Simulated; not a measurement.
# Which phonons couple to the electrons of Au

Gold (Au) in the cubic space group Fm3̄m; a = 4.159 Å. Computed with PBE: phonons by linear response on 8 × 8 × 8 wavevectors and couplings interpolated to a 40 × 40 × 40 mesh, at the computed lattice constants.

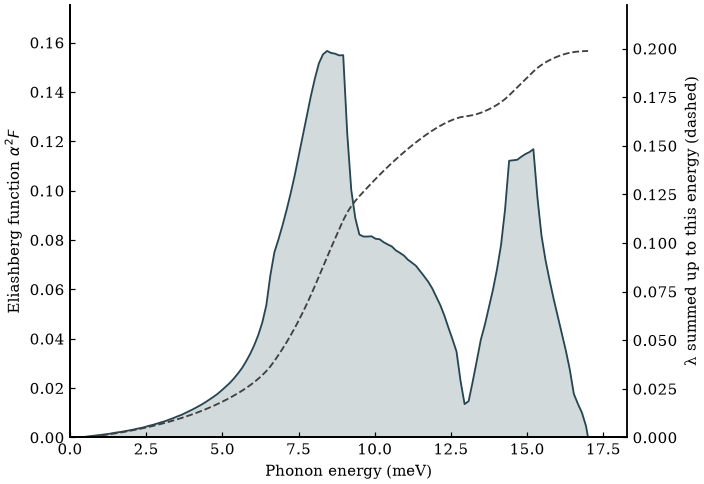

α²F counts the phonons at each energy, weighted by how strongly they scatter electrons at the Fermi level; λ is twice the integral of α²F(ω)/ω. The dashed line ends at λ = 0.20. Half of it comes from phonons under 8.6 meV. The logarithmic mean of the phonon energies, weighted by the coupling, is 8.4 meV. The density of states at the Fermi level is 0.15 per eV, spin and cell.

Spin–orbit coupling is left out; with Au in the crystal it can change these values noticeably.

Measured cost: 2.7 min on 1 × NVIDIA GB200 (shared by up to 2 runs) with 16 threads of Arm Neoverse V2, shared host (DFPT phonons and electron-phonon coupling, PBE, Au, 1 atom, k-mesh 24×24×24, cutoff 420 eV, q-mesh 8×8×8, dense mesh 40×40×40).
